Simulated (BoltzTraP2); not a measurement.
# Ca₂Sn: the thermopower peaks and the band gap

Ca₂Sn, cubic, space group Fm3̄m (No. 225); a = 7.470 Å. Bands from the unnamed code with PBEsol, interpolated and summed by BoltzTraP2 with a constant relaxation time.

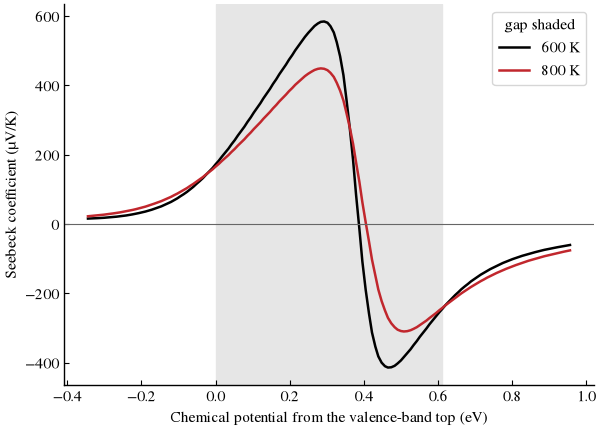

At 600 K S reaches 585 µV/K on the hole side of the gap and −414 µV/K on the electron side. It passes through zero at 0.39 eV, where the parts of holes and electrons cancel. The rule of Goldsmid and Sharp, E_g ≈ 2e|S|T at the largest |S|, gives 0.70 eV; the gap of these bands is 0.61 eV. The rule is rough where one side conducts better than the other, as here. PBEsol tends to make gaps too small, and the peaks with them. Spin–orbit coupling is left out; it would split the bands at the edges, which can change the curves for holes most. Whether Ca₂Sn takes this structure at room conditions isn't tested here.

Unless a measurement is named, the values are calculated.

Measured cost of this study's runs, whether or not they are used above (PBEsol, Ca2Sn, 3 atoms), all on 2 threads of Arm Neoverse V2, shared host:

| program | run | k-mesh | cutoff | dense mesh | wall time |
| --- | --- | --- | --- | --- | --- |
| unnamed code | cell relaxation | 6×6×6 | 420 eV | – | 2.2 s |
| unnamed code | SCF, dense-mesh levels and bands, from a saved state | 6×6×6 | 420 eV | 14×14×14 | 5.9 s |
| BoltzTraP2 | BoltzTraP2 interpolation and integration | – | – | 14×14×14 | 4.5 s |
